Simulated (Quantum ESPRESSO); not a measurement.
# LiF and LiCl side by side

LiF and LiCl in one structure type (Fm3̄m), both calculated in Quantum ESPRESSO with the PBE functional. They differ in one element alone, F and Cl, which stand in one column of the periodic table. Each panel has its zero at its own valence-band top.

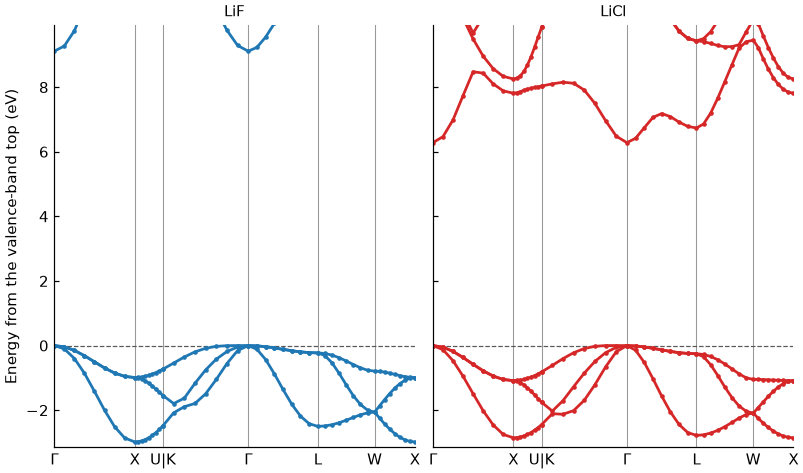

| compound | a (Å) | gap on the path (eV) | kind | valence top | conduction bottom |
| --- | --- | --- | --- | --- | --- |
| LiF | 4.03 | 9.11 | nearly direct | between Γ and K (about 13 % of the way from Γ) | Γ |
| LiCl | 5.14 | 6.28 | nearly direct | between Γ and K (about 13 % of the way from Γ) | Γ |

From LiF to LiCl the gap falls, from 9.11 to 6.28 eV. Both gaps are nearly direct on this path.

Measured cost of this study's runs, whether or not they are used above (Quantum ESPRESSO's pw.x, PBE, 2 atoms), all on 4 MPI ranks of Arm Neoverse V1, shared host:

| run | formula | k-mesh | cutoff | wall time |
| --- | --- | --- | --- | --- |
| SCF | LiF | 8×8×8 | 72 Ry | 2.1 s |
| bands at fixed density | LiF | – | 72 Ry | 1.4 s |
| SCF | LiCl | 8×8×8 | 66 Ry | 3.4 s |
| bands at fixed density | LiCl | – | 66 Ry | 2.8 s |

Each time is that of one step. Some steps read the files of earlier runs, which need not all be listed here.

[This study's Quantum ESPRESSO runs used version 7.5.]
